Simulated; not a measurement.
**CH6AlNSi: reading failed and doubtful runs**

Aim: try 3 inputs for CH6AlNSi as typed, read how each ends, and find what has to change.

Computed with an electronic-structure code, Gaussian basis. Level: the settings change from run to run.

## Step 1: The molecule

The structure was relaxed beforehand with PBE0-D4 in a triple-zeta def2 set.

SMILES `C=[N][AlH][SiH3]`, 10 atoms, charge 0, spin multiplicity 1.

Atoms are counted from 1 here; the program's logs count them from 0.

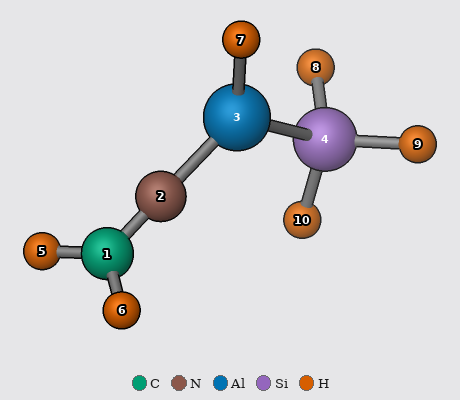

The structure; carbon teal, nitrogen brown, aluminium blue, silicon purple, hydrogen orange; atoms are numbered from 1 in the order of the file.

## Step 2: Input 1

in.yaml

```yaml
crystal:
  periodic: [false, false, false]
  atoms:
    - {symbol: C, position_ang: [-1.207075, 1.010122, -0.440137]}
    - {symbol: N, position_ang: [-0.360496, 0.850057, -0.339256]}
    - {symbol: Al, position_ang: [0.671132, 0.356476, -0.075527]}
    - {symbol: Si, position_ang: [0.652666, -1.250948, 0.500595]}
    - {symbol: H, position_ang: [-1.539087, 0.952535, -1.033277]}
    - {symbol: H, position_ang: [-1.621864, 1.558866, 0.012705]}
    - {symbol: H, position_ang: [1.336627, 0.995192, -0.226706]}
    - {symbol: H, position_ang: [1.025802, -1.891133, -0.102646]}
    - {symbol: H, position_ang: [1.083862, -1.315091, 1.449574]}
    - {symbol: H, position_ang: [-0.271760, -1.396187, 0.488358]}
basis:
  gaussian: {orbitals: def2-TZVPD}
magnetization: {spin_polarized: true, initial_magnetization: 2}
hamiltonian: {xc: {name: SVWN5}, pseudopotentials: {relativity: none}}
output: {forces: true}
```

On the command line:

```bash
$ dft run in.yaml --threads 2 --pin off --events-out ev --progress --plain --max-ram 4352MiB
```

What it wrote, cut to the lines that bear on the results:

```text
Functional definition: SVWN5
  name "SVWN5"
  cite "Dirac, Proc. Camb. Phil. Soc. 26, 376 (1930) doi:10.1017/S0305004100016108"
  cite "Slater, Phys. Rev. 81, 385 (1951) doi:10.1103/PhysRev.81.385"
  cite "Vosko, Wilk & Nusair, Can. J. Phys. 58, 1200 (1980) doi:10.1139/p80-159"
[...]
1198 factors; their error is unknown
[...]
mean field -16945.65993327 eV, -622.7415163669 hartree, gradient 7.9e-6 eV, S^2 2.001547; 8 other end points of the search recorded, 0 dependent functions left out
[...]
reference -16945.65998447 eV, -622.7415182485 hartree; 24, 22 occupied and 190, 192 virtual orbitals, 1198 factors
Total energy: -16945.65998447 eV, -622.7415182485 hartree
Atom 0 at    -1.207075     1.010122    -0.440137 Å, force   -65.239311    14.090408    18.842933 eV/Å
Atom 1 at    -0.360496     0.850057    -0.339256 Å, force    38.289768     8.978360    -2.919210 eV/Å
Atom 2 at     0.671132     0.356476    -0.075527 Å, force    37.146671   -34.807962    14.975539 eV/Å
Atom 3 at     0.652666    -1.250948     0.500595 Å, force    15.432668     9.828004     7.725551 eV/Å
Atom 4 at    -1.539087     0.952535    -1.033277 Å, force   -27.409480    -7.002288   -44.986776 eV/Å
Atom 5 at    -1.621864     1.558866     0.012705 Å, force   -11.581806    14.679605    12.440922 eV/Å
Atom 6 at     1.336627     0.995192    -0.226706 Å, force    28.010227    25.564837    -4.967074 eV/Å
Atom 7 at     1.025802    -1.891133    -0.102646 Å, force    13.972133   -24.627564   -21.746484 eV/Å
Atom 8 at     1.083862    -1.315091     1.449574 Å, force     9.791438    -1.385482    21.069117 eV/Å
Atom 9 at    -0.271760    -1.396187     0.488358 Å, force   -38.412307    -5.317918    -0.434518 eV/Å
Dipole moment:    -0.493090     0.090199    -0.106187 e Å
```

Run time: 14 s. Hardware: 2 threads of Intel Xeon 6975P-C, shared host; peak memory 0.73 GiB.

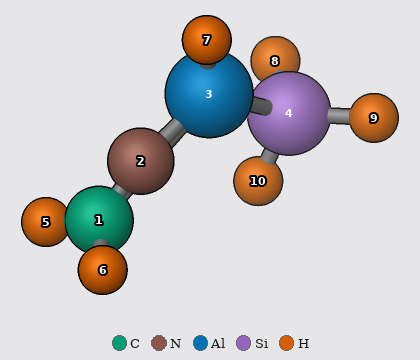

The geometry of this input.

What is wrong: The run converged, but a converged run isn't a right one. The geometry is squeezed well below its size. The shortest distance is 0.68 Å (C1–H5), against 1.10 Å in the relaxed molecule. It also asks for charge 0 and multiplicity 3, another species or state than the molecule above. Its energy is no property of the relaxed molecule. To mend it, use the relaxed coordinates, and set charge and spin to those of the species named.

## Step 3: Input 2

in.yaml

```yaml
crystal:
  periodic: [false, false, false]
  atoms:
    - {symbol: C, position_ang: [-1.724393, 1.683536, -0.733561]}
    - {symbol: N, position_ang: [-0.600826, 1.214367, -0.484652]}
    - {symbol: Al, position_ang: [0.958760, 0.509251, -0.125878]}
    - {symbol: Si, position_ang: [0.932380, -1.787068, 0.715136]}
    - {symbol: H, position_ang: [-2.198696, 1.587559, -1.722128]}
    - {symbol: H, position_ang: [-2.316948, 2.226951, 0.018151]}
    - {symbol: H, position_ang: [2.227712, 1.421703, -0.377843]}
    - {symbol: H, position_ang: [1.709671, -2.701618, -0.171076]}
    - {symbol: H, position_ang: [1.548374, -1.878702, 2.070821]}
    - {symbol: H, position_ang: [-0.452934, -2.326979, 0.813931]}
basis:
  gaussian: {orbitals: def2-mTZVPP}
hamiltonian: {xc: {name: HF}}
correlation: {active_space: {window: {electrons: 3, orbitals: 2}}}
accuracy: high
```

Same command.

What it wrote:

```text
Functional definition: HF
  name "HF"
  cite "Fock, Z. Phys. 61, 126 (1930) doi:10.1007/BF01340294"
  parent pbe
  exchange = exact_x
  correlation = 0
2540 factors; integrals over basis functions are off by at most 1.7e-8 eV
mean field evaluation 1: about -17049.4754 eV, gradient 3.8e1 eV
mean field evaluation 2: about -17049.5309 eV, gradient 3.8e1 eV
mean field evaluation 4: about -17053.0480 eV, gradient 3.7e0 eV
mean field evaluation 8: about -17053.1167 eV, gradient 2.5e-1 eV
mean field evaluation 16: about -17053.1173 eV, gradient 2.3e-8 eV
mean field -17053.11731895 eV, -626.6905024533 hartree, gradient 2.2e-8 eV, S^2 0.000000; 0 other end points of the search recorded, 0 dependent functions left out
reference -17053.11731895 eV, -626.6905024533 hartree; 23, 23 occupied and 99, 99 virtual orbitals, 2540 factors
Error: 3 electrons in 2 orbitals form no window around the highest filled level of the reference
```

It took 2.8 s on 2 threads of Intel Xeon 6975P-C, shared host; peak memory 0.44 GiB.

Diagnosis: It ended in an error. The active space doesn't fit the electrons. Fix: choose a window whose electrons and orbitals fit the reference.

## Step 4: Input 3

in.yaml

```yaml
crystal:
  periodic: [false, false, false]
  atoms:
    - {symbol: C, position_ang: [-1.728210, 1.689322, -0.715735]}
    - {symbol: N, position_ang: [-0.618720, 1.194903, -0.461266]}
    - {symbol: Al, position_ang: [0.983811, 0.474637, -0.084387]}
    - {symbol: Si, position_ang: [0.940867, -1.802882, 0.701914]}
    - {symbol: H, position_ang: [-2.201879, 1.562072, -1.698335]}
    - {symbol: H, position_ang: [-2.314796, 2.250380, 0.074638]}
    - {symbol: H, position_ang: [2.179038, 1.423107, -0.449095]}
    - {symbol: H, position_ang: [1.734311, -2.661116, -0.206236]}
    - {symbol: H, position_ang: [1.559870, -1.893773, 2.118290]}
    - {symbol: H, position_ang: [-0.436095, -2.317529, 0.805255]}
basis:
  gaussian: {orbitals: x2c-TZVPPall, final_grid: {core_spheres: 1, valence_spheres: 1, degree: 3}}
hamiltonian: {xc: {name: r2SCAN}}
```

The command is unchanged.

What it wrote, cut to the lines that bear on the results:

```text
Functional definition: r2SCAN
  name "r2SCAN"
  cite "Furness, Kaplan, Ning, Perdew & Sun, J. Phys. Chem. Lett. 11, 8208 (2020) doi:10.1021/acs.jpclett.0c02405"
  cite "Furness, Kaplan, Ning, Perdew & Sun, J. Phys. Chem. Lett. 11, 9248 (2020) doi:10.1021/acs.jpclett.0c03077"
  parent r2scan
[...]
1258 factors; their error is unknown
[...]
a density is far from that of the atoms, so the factors are made again for it
2050 factors; integrals over basis functions are off by at most 1.5e-4 eV
[...]
mean field -17379.66145778 eV, -638.6907782159 hartree, gradient 2.2e-5 eV, S^2 0.000000; 0 other end points of the search recorded, 0 dependent functions left out
reference -17379.66154973 eV, -638.6907815948 hartree; 23, 23 occupied and 207, 207 virtual orbitals, 2050 factors
Total energy: -17379.66154973 eV, -638.6907815948 hartree
Relativity: scalar
```

Wall time 15 s (2 threads of Intel Xeon 6975P-C, shared host); peak memory 0.56 GiB.

**Diagnosis.** It ended without an error, which proves nothing about the input. The integration grid is far too coarse. Its coordinates are also moved off the relaxed structure. Its energy carries the error of the grid. Fix: drop final_grid and take the default grid.

## Step 5: Summary

```csv
input,level,ended,cause,time
1,SVWN5/def2-TZVPD,converged,the geometry is squeezed well below its size,14 s
2,HF/def2-mTZVPP,stopped by an error,the active space doesn't fit the electrons,2.8 s
3,r2SCAN/x2c-TZVPPall,converged,the integration grid is far too coarse,15 s
```

**Reading.** 2 converged, 1 stopped by an error. The dangerous case is the input that converges on a wrong geometry, charge, spin, basis or grid: often only a look at the input shows it.
